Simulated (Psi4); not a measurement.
# SO2 (sulfur dioxide): r2SCAN/def2-TZVPP

What is the vertical ionisation energy of SO2 (sulfur dioxide) at r2SCAN/def2-TZVPP? 

The results are computed with Psi4 1.11.

6 further runs of the same task are left out: 6 that didn't finish.

**Measured values to compare with.**

NIST CCCBDB quotes, for the gas: vertical ionisation energy 12.5 eV; dipole moment 1.63 D.

The results are compared with them further down.

### Step 1. The structure to begin with

SO2: 3 atoms, total charge 0, spin state singlet. SMILES: `O=S=O`. The coordinates come from a PBE0-D4/def2-TZVP relaxation.

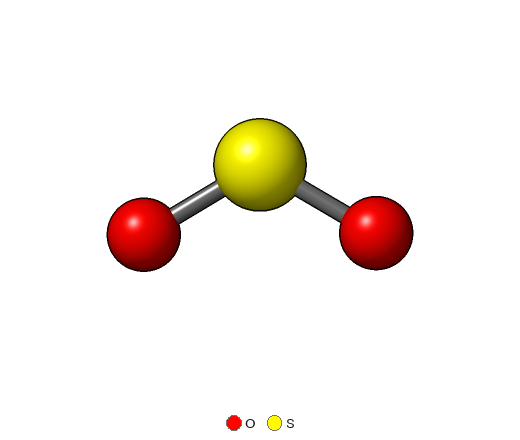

The structure, seen from a chosen angle (oxygen red, sulfur yellow).

### Step 2. A single-point energy at r2SCAN/def2-TZVPP

calc.py reads:

```python
import psi4

psi4.set_memory(2200000000)
psi4.set_num_threads(1)
psi4.set_output_file('output.dat', False)

mol = psi4.geometry("""
O     -1.84138693     1.22057410    -0.86834805
S      0.50931899     0.67535032     0.35298194
O      1.33206795    -1.89592443     0.51536611
units au
symmetry c1
""")

psi4.set_options({
    'basis': 'def2-TZVPP',
    'puream': True,
    'e_convergence': 1e-09,
    'd_convergence': 1e-08,
    'scf_type': 'pk',
    'dft_radial_points': 99,
    'dft_spherical_points': 590,
})

energy_value, wavefunction = psi4.energy("r2scan", return_wfn=True)
print(f'r2scan energy: {energy_value:.10f} Eh')
for k, v in sorted(psi4.core.scalar_variables().items()):
    print(f'{k:45s} {v:18.10f}')
```

The run is started by

```console
$ python calc.py
```

output.dat:

```text
[...]
  Running in c1 symmetry.
[...]
  Nuclear repulsion =  108.393821819493866
[...]
  Multiplicity = 1
[...]
  Nalpha       = 16
  Nbeta        = 16
[...]
    Number of basis functions: 104
[...]
   @RKS iter   1:  -548.34774027882906    2.42644e-01   8.53841e-03 ADIIS/DIIS
[...]
   @RKS iter  10:  -548.61508974127571   -7.74207e-11   8.11613e-09 DIIS
[...]
    Orbital Energies [Eh]
    ---------------------
    Doubly Occupied:
       1A    -88.705232     2A    -19.010959     3A    -19.010948
       4A     -8.000689     5A     -5.946471     6A     -5.943835
       7A     -5.939867     8A     -1.112634     9A     -1.021797
      10A     -0.601141    11A     -0.469706    12A     -0.461308
      13A     -0.460433    14A     -0.355142    15A     -0.331888
      16A     -0.303303
[...]
  @RKS Final Energy:  -548.61508974127571
   => Energetics <=
    Nuclear Repulsion Energy =            108.3938218194938656
    One-Electron Energy =                -971.3025404537895611
    Two-Electron Energy =                 357.1157235201832236
    DFT Exchange-Correlation Energy =     -42.8220946271632528
    Empirical Dispersion Energy =           0.0000000000000000
    VV10 Nonlocal Energy =                  0.0000000000000000
    Total Energy =                       -548.6150897412757104
[...]
 Multipole Moments:
 ------------------------------------------------------------------------------------
     Multipole            Electronic (a.u.)      Nuclear  (a.u.)        Total (a.u.)
 ------------------------------------------------------------------------------------
 L = 1.  Multiply by 2.5417464519 to convert [e a0] to [Debye]
 Dipole X            :          0.4132185            0.0041056            0.4173241
 Dipole Y            :          0.4550799            0.0045215            0.4596014
 Dipole Z            :          0.0000000           -0.0000000            0.0000000
 Magnitude           :                                                    0.6208001
[...]
```

Standard output:

```text
r2scan energy: -548.6150897413 Eh
CURRENT ENERGY                                   -548.6150897413
CURRENT REFERENCE ENERGY                         -548.6150897413
DD SOLVATION ENERGY                                 0.0000000000
DFT FUNCTIONAL TOTAL ENERGY                      -548.6150897413
DFT TOTAL ENERGY                                 -548.6150897413
DFT VV10 ENERGY                                     0.0000000000
DFT XC ENERGY                                     -42.8220946272
GRID ELECTRONS ALPHA                               16.0000000625
GRID ELECTRONS BETA                                16.0000000625
GRID ELECTRONS TOTAL                               32.0000001250
NUCLEAR REPULSION ENERGY                          108.3938218195
ONE-ELECTRON ENERGY                              -971.3025404538
PCM POLARIZATION ENERGY                             0.0000000000
PE ENERGY                                           0.0000000000
SCF ITERATION ENERGY                             -548.6150897413
SCF ITERATIONS                                     10.0000000000
SCF TOTAL ENERGY                                 -548.6150897413
TWO-ELECTRON ENERGY                               357.1157235202
XC GRID RADIAL POINTS                              99.0000000000
XC GRID SPHERICAL POINTS                          590.0000000000
XC GRID TOTAL POINTS                           166367.0000000000
```

It took 27 s on 1 thread of Intel Xeon Platinum 8259CL at 2.50GHz (Skylake/Cascade Lake), shared host; peak memory 0.95 GiB.

### Step 3. The doublet cation: energy and forces at U-r2SCAN/def2-TZVPP

input.json reads:

```json
{
 "schema_name": "qcschema_input",
 "schema_version": 1,
 "molecule": {
  "schema_name": "qcschema_molecule",
  "schema_version": 2,
  "symbols": ["O", "S", "O"],
  "geometry": [-1.84138693, 1.2205741, -0.86834805, 0.50931899, 0.67535032, 0.35298194, 1.33206795, -1.89592443, 0.51536611],
  "molecular_charge": 1,
  "molecular_multiplicity": 2,
  "fix_symmetry": "c1",
  "fix_com": true,
  "fix_orientation": true
 },
 "driver": "gradient",
 "model": {
  "method": "r2scan",
  "basis": "def2-TZVPP"
 },
 "keywords": {
  "reference": "uks",
  "puream": true,
  "e_convergence": 1e-09,
  "d_convergence": 1e-08,
  "scf_type": "pk",
  "dft_radial_points": 99,
  "dft_spherical_points": 590,
  "maxiter": 100,
  "scf_properties": ["DIPOLE", "WIBERG_LOWDIN_INDICES", "QUADRUPOLE"]
 }
}
```

The run is started by

```console
$ psi4 --qcschema input.json -n 1 --memory 2200MB
```

stdout, shortened:

```text
[...]
  Running in c1 symmetry.
[...]
  Nuclear repulsion =  108.393821819493866
[...]
  Multiplicity = 2
[...]
  Nalpha       = 16
  Nbeta        = 15
[...]
    Number of basis functions: 104
[...]
   @UKS iter   1:  -547.92403876222261    6.66356e-01   7.57116e-03 DIIS/ADIIS
[...]
   @UKS iter  13:  -548.16772963923961   -7.83302e-11   9.90927e-09 DIIS
[...]
   @S^2 Observed:                7.590874209E-01
[...]
  @UKS Final Energy:  -548.16772963923961
   => Energetics <=
    Nuclear Repulsion Energy =            108.3938218194938656
    One-Electron Energy =                -960.3696038617367776
    Two-Electron Energy =                 346.2368319161410000
    DFT Exchange-Correlation Energy =     -42.4287795131376981
    Empirical Dispersion Energy =           0.0000000000000000
    VV10 Nonlocal Energy =                  0.0000000000000000
    Total Energy =                       -548.1677296392396102
[...]
 Multipole Moments:
 ------------------------------------------------------------------------------------
     Multipole            Electronic (a.u.)      Nuclear  (a.u.)        Total (a.u.)
 ------------------------------------------------------------------------------------
 L = 1.  Multiply by 2.5417464519 to convert [e a0] to [Debye]
 Dipole X            :         -3.5844330            4.0745520            0.4901190
 Dipole Y            :         -4.7529117            5.4028025            0.6498908
 Dipole Z            :         -2.4841802            2.8238555            0.3396754
 Magnitude           :                                                    0.8820170
 L = 2.  Multiply by 1.3450342976 to convert [e a0^2] to [Debye ang]
 Quadrupole XX       :        -58.9817728           45.4713801          -13.5103927
 Quadrupole XY       :         33.3565405          -32.6808950            0.6756455
[...]
  -Total Gradient:
     Atom            X                  Y                   Z
    ------   -----------------  -----------------  -----------------
       1        0.006688623004    -0.025699515083     0.000786037099
       2        0.016133583324     0.021393414455     0.011181384422
       3       -0.023266167442     0.003717415530    -0.012275107212
[...]
```

The result, in JSON:

```text
{
 "driver": "gradient",
 "model": {
  "method": "r2scan",
  "basis": "def2-TZVPP"
 },
 "success": true,
 "return_result": [0.0066886230036705685, -0.02569951508319751, 0.0007860370989418164, 0.016133583323923728, 0.02139341445511722, 0.011181384421534879, -0.023266167442302255, 0.003717415530167245, -0.01227510721232656],
 "properties": {
  "calcinfo_nbasis": 104,
  "calcinfo_nmo": 104,
  "calcinfo_nalpha": 16,
  "calcinfo_nbeta": 15,
  "calcinfo_natom": 3,
  "nuclear_repulsion_energy": 108.39382181949387,
  "return_energy": -548.1677296392396,
  "return_gradient": [0.0066886230036705685, -0.02569951508319751, 0.0007860370989418164, 0.016133583323923728, 0.02139341445511722, 0.011181384421534879, -0.023266167442302255, 0.003717415530167245, -0.01227510721232656],
  "scf_one_electron_energy": -960.3696038617368,
  "scf_two_electron_energy": 346.236831916141,
  "scf_xc_energy": -42.4287795131377,
  "scf_dipole_moment": [0.4901189638175496, 0.6498908236436556, 0.3396753505329082],
  "scf_total_energy": -548.1677296392396,
  "scf_total_gradient": [0.0066886230036705685, -0.02569951508319751, 0.0007860370989418164, 0.016133583323923728, 0.02139341445511722, 0.011181384421534879, -0.023266167442302255, 0.003717415530167245, -0.01227510721232656],
  "scf_iterations": 13
 }
}
```

Run time: 68 s. Hardware: 1 thread of Intel Xeon Platinum 8259CL at 2.50GHz (Skylake/Cascade Lake), shared host; peak memory 0.96 GiB.

### Step 4. Results

At r2SCAN/def2-TZVPP:

| quantity | value |
| --- | --- |
| singlet SO2: total energy | -548.61509 Eh |
| singlet SO2: dipole moment | 1.58 D |
| singlet SO2: HOMO energy | -8.25 eV |
| singlet SO2: LUMO energy | -4.25 eV |
| singlet SO2: HOMO–LUMO gap | 4.01 eV |
| doublet cation: total energy | -548.16773 Eh |
| doublet cation: HOMO energy (highest over α and β) | -17.50 eV |
| doublet cation: LUMO energy (lowest over α and β) | -16.08 eV |
| doublet cation: ⟨S²⟩ | 0.759 |
| doublet cation: largest force on an atom | 1.493 eV/Å |
| vertical ionisation energy (to the doublet cation) | 12.173 eV |

In words: The vertical ionisation energy comes to 12.17 eV (1175 kJ/mol). The negative HOMO energy of the first species, 8.25 eV, lies 3.92 eV below that difference. The measured vertical value is 12.50 eV (NIST CCCBDB): this level is 0.33 eV (2.6 %) too low. At r2SCAN/def2-TZVPP: The measured dipole moment is 1.63 D (NIST CCCBDB); the computed value is 0.05 D (3 %) too low.
